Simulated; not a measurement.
# CsH: vibrational heat capacity

CsH in the cubic space group Fm3̄m, with a = 6.252 Å. The phonons behind the curve were computed with PBEsol by density-functional perturbation theory on 4 × 4 × 4 wavevectors (a plane-wave cutoff of 420 eV and 8 × 8 × 8 k-points), at the computed lattice constants.

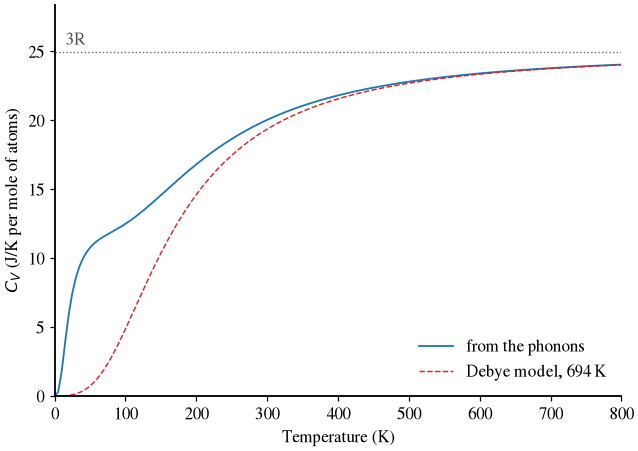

At 300 K the heat capacity is 20.1 J/K per mole of atoms, 80 % of the classical 3R = 24.9. Half of 3R is reached at 99 K and 90 % at 458 K. The highest phonon frequency is 699 cm⁻¹, which corresponds to 1005 K: far below that temperature the stiffest modes are hardly excited. The dashed line is a Debye model with 694 K, taken from the second moment of the spectrum. It departs most near 55 K, where it is 10.1 J/K lower than the sum over the computed modes. The calculation is harmonic and at constant volume, so a measured heat capacity at constant pressure lies somewhat higher at high temperature.

The run (DFPT phonons, PBEsol, CsH, 2 atoms, k-mesh 8×8×8, cutoff 420 eV, q-mesh 4×4×4) took 46 s on 4 threads of Intel Xeon Platinum 8488C (Sapphire Rapids), shared host.
